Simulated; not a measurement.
**A Fermi-surface study of Zr3Ag (space group P4/mmm, No. 123)**

Input

```yaml
crystal:
  lattice:
    - [4.566, 0.0, 0.0]
    - [0.0, 4.566, 0.0]
    - [0.0, 0.0, 3.986]
  atoms:
    - { symbol: Zr, position: [0.5, 0.5, 0.0] }
    - { symbol: Zr, position: [0.0, 0.5, 0.5] }
    - { symbol: Zr, position: [0.5, 0.0, 0.5] }
    - { symbol: Ag, position: [0.0, 0.0, 0.0] }
basis:
  ecutwfc: 420
kpoints:
  mp_grid: { grid: [10, 10, 10] }
hamiltonian:
  xc: pbesol
scf:
  occupations: { method: gaussian, width: 0.05 }
output:
  forces: true
  eigenvalues: true
  eigenstates:
    nscf_kmesh: { grid: [22, 22, 26] }
    top_band: c6
    de_dk: true
    localisation: true
  stress: true
checkpoint:
  write: ck
  compress: false
  write_wavefunctions: false
  write_every: 100000
```

Command:

```sh
dft run input.yaml --threads 1 --pin off --max-ram 3072MiB --backend cpu --events-out ev --progress --plain --runs-dir out
```

Theory: DFT PBEsol, scalar-relativistic, plane waves, PAW; levels and slopes on a dense k mesh at the converged density. No spin polarisation. k mesh for the levels: 22×22×26. Unrelaxed database geometry.

## 1. The sheets

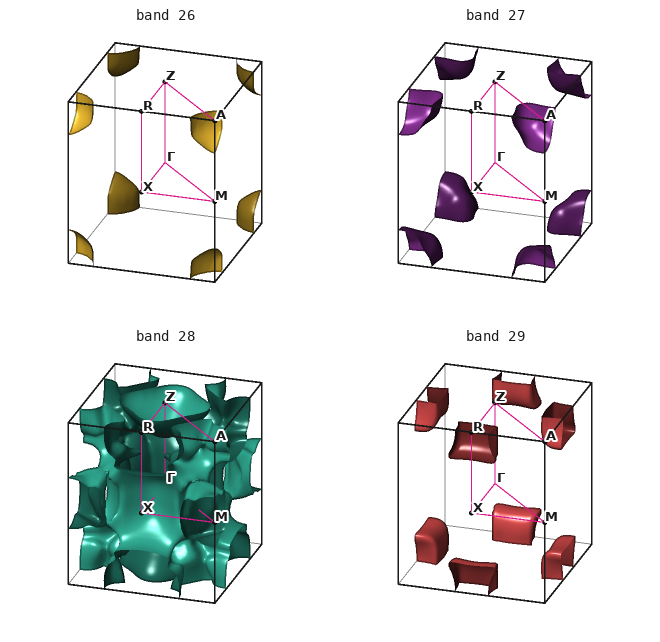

Fermi surface of this crystal. Each panel holds one band. The brighter face of a sheet looks towards empty states.

> Describe the Fermi surface sheet by sheet.

Four bands cross the Fermi level; this is a three-dimensional metal.

Band 26: one hole pocket centred at A (2.4 % of the zone).
Band 27: one hole pocket centred at A (6.2 % of the zone).
Band 28: one electron pocket centred at M (5.0 % of the zone), one hole pocket centred at Z (5.3 % of the zone) and a sheet that is open in all directions, neither an electron nor a hole pocket (the band is filled at Γ, M and R and empty at Z, A and X).
Band 29: two electron pockets centred at R (each 2.7 % of the zone) and specks under 0.04 % of the zone, which the mesh doesn't resolve and which may come from the interpolation.
A pocket cut by a face of the zone is counted once with the part on the opposite face.
The shape of the surface of band 28 changes its kind within 0.04 eV of this level, so small parts may appear, vanish, join or separate.

## 2. Speeds

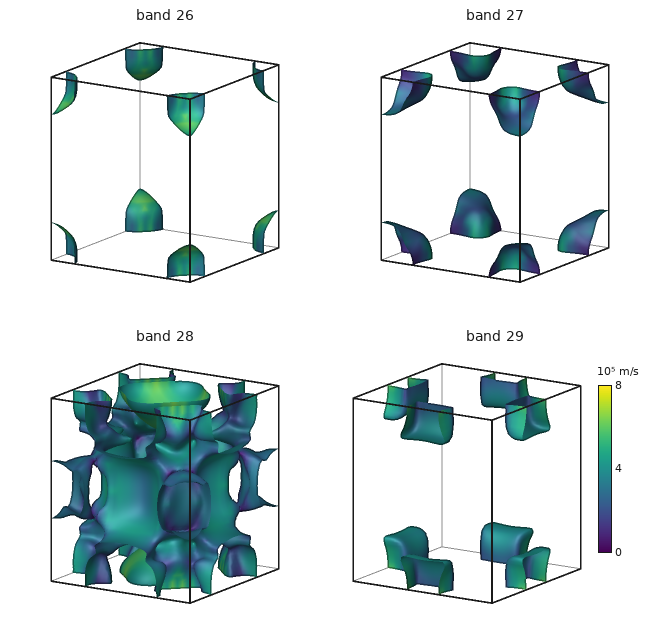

Fermi surface of this crystal, coloured by the Fermi speed.

> Give the range and mean of the Fermi speed for each band.

Band 26: 3.2 to 6.0 × 10⁵ m/s over most of the sheet, 4.4 × 10⁵ m/s on average over states. Band 27: 1.1 to 4.7 × 10⁵ m/s over most of the sheet, 2.6 × 10⁵ m/s on average over states. Band 28: 1.8 to 5.7 × 10⁵ m/s over most of the sheet, 3.2 × 10⁵ m/s on average over states. Band 29: 2.2 to 5.2 × 10⁵ m/s over most of the sheet, 3.5 × 10⁵ m/s on average over states.

> Which of these bands adds most to the density of states at the Fermi level?

Band 28, with 3.7 of 5.3 states/eV per cell.

## 3. Cuts and bands

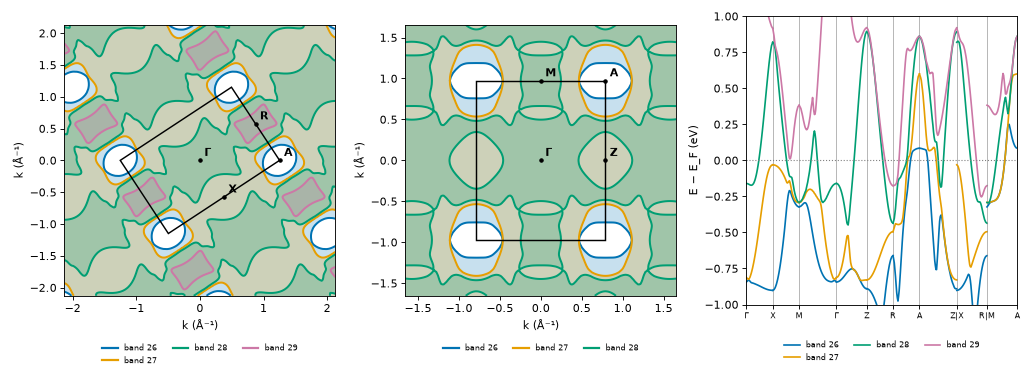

This crystal: cuts through the Fermi surface in the plane through Γ, A and R and the plane through Γ, Z and M, filled states shaded, and the bands that cross the Fermi level.

> For each band, read its level at the labelled points (eV from the Fermi level).

```csv
band,Γ,Z,M,A,R,X
band 26,−0.84,−0.89,−0.32,+0.08,−0.66,−0.90
band 27,−0.81,−0.83,−0.29,+0.60,−0.49,−0.03
band 28,−0.16,+0.89,−0.29,+0.86,−0.44,+0.82
band 29,above,+0.92,+0.38,+0.86,−0.18,+0.92
```

Negative values are filled states; "above" and "below" lie outside the plotted window.

## 4. Quantum oscillations

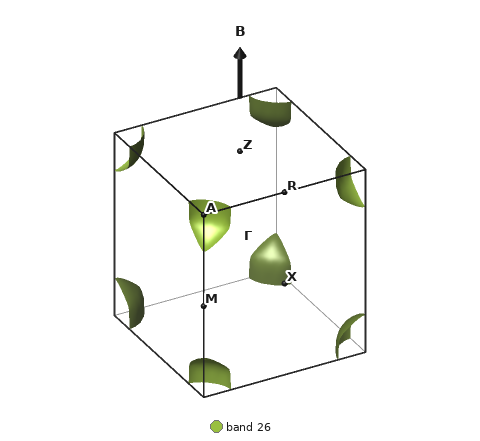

A band of this crystal with a closed pocket at the Fermi level (other bands may have more); the arrow B points along [001]. One band is drawn. The brighter face of a sheet looks towards empty states. Conventional cell: a = 4.57 Å, b = 4.57 Å, c = 3.99 Å, α = 90.00°, β = 90.00°, γ = 90.00°.

> Estimate the largest cross-section normal to [001], and the quantum-oscillation frequency for a field along [001], of the pocket of band 26 at A.

The hole pocket of band 26 at A: about 0.16 Å⁻², so F = ħA/2πe ≈ 1.7 kT; it holds 0.049 holes per cell.

Spin-orbit coupling is left out; with Zr and Ag it can split, shift or remove sheets. The Fermi level moves by 0.011 eV between the self-consistent and the finer mesh, more than the depth of the shallowest pocket, which is therefore unsettled. Necks and pockets thinner than about two mesh steps aren't resolved, so separate pockets may in truth be joined.

The run (self-consistency and the dense mesh) took 2 min on 1 thread of AMD EPYC 7R43 64-Core Processor (Zen 3), with other jobs on the host, peak memory 1.5 GiB.
